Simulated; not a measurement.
FeCu2GeS4 (Briartite), space group I-42m: site moment.

Computed with an electronic-structure code: PBEsol with U = 2.7 eV on Fe d and U = 3.6 eV on Cu d; plane-wave spin-polarised DFT, collinear, default PAW files, self-consistent single point. Settings: cutoff 420 eV, 4×8×8 k-mesh, Fermi-Dirac occupations, smearing width 0.1 eV, search for lower states off, initial order antiferro q=(1/2,1/2,1/2) +-+-+-, supercell matrix ([2, 0, 0], [1, 1, 0], [1, 0, 1]), start orbitals matrices of the lowest run so far, PAW set soft 2, starting moments on Cu and Fe, summing to 0 μB. The program's warnings: symmetry narrowed by occupation matrices. Functional: PBEsol with U = 2.7 eV on Fe d and U = 3.6 eV on Cu d. The state is antiferromagnetic and need not be the lowest. The cell is a database entry; whether it is the phase that this substance takes at low temperature was not checked, so the results belong to this structure alone. The program's own search for lower states was off in the run that this rests on.

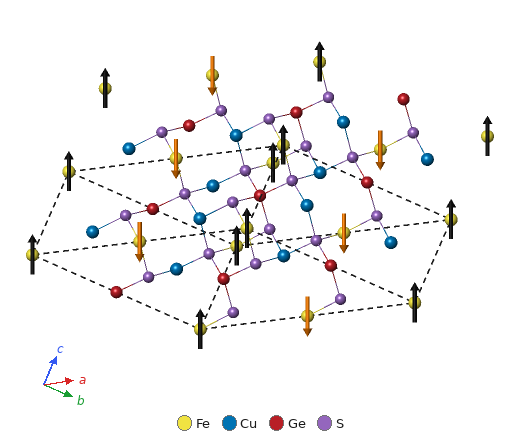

Site moment as arrows, the longest 3.27 μB. Up and down stand for the sign. Arrows give size and sign along the axis of quantisation, drawn up and down the page. The two directions have two colours. Bonds to atoms that aren't drawn are left out. 1×1×2 cells are drawn. Some periodic images of atoms are drawn too.

Q: What does this show?

Opposed moments of equal size cancel, so the cell has no net moment. Symmetry leaves 4 kinds of site among the 16 atoms, and equivalent atoms carry values of equal size. Of the site moment by atom, the largest in size is 3.27 μB, on Fe1.

Site moment by atom:

```tsv
atom	site moment (μB)
Fe1	3.27
Fe2	-3.27
Cu3	0.00
Cu4	0.00
Cu5	0.00
Cu6	0.00
Ge7	0.00
Ge8	0.00
S9	0.03
S10	-0.03
S11	-0.03
S12	0.03
S13	-0.03
S14	0.03
S15	-0.03
S16	0.03
```

Cost of the run (SCF, PBEsol+U, spin-polarised, FeCu2GeS4, 16 atoms, k-mesh 4×8×8, cutoff 420 eV): 3.1 min of wall time on 4 threads of Intel Xeon at 2.60GHz (Ice Lake), shared host.

[Logs and program files are shortened in this print: banners, set-up blocks, solver, clock and traceback lines can be left out without a mark of their own.]

[Logs are printed without paths, hosts, clocks, repeated set-up lines and the standing remarks that a program may print on its own settings, such as how far it seeks lower states.]

[Hosts, paths, dates, database ids (printed as entryN), source tags and the programs' standing remarks are cut or masked in the printed files.]

[Where a cell is said to come from a database of computed structures, the database is the Materials Project.]
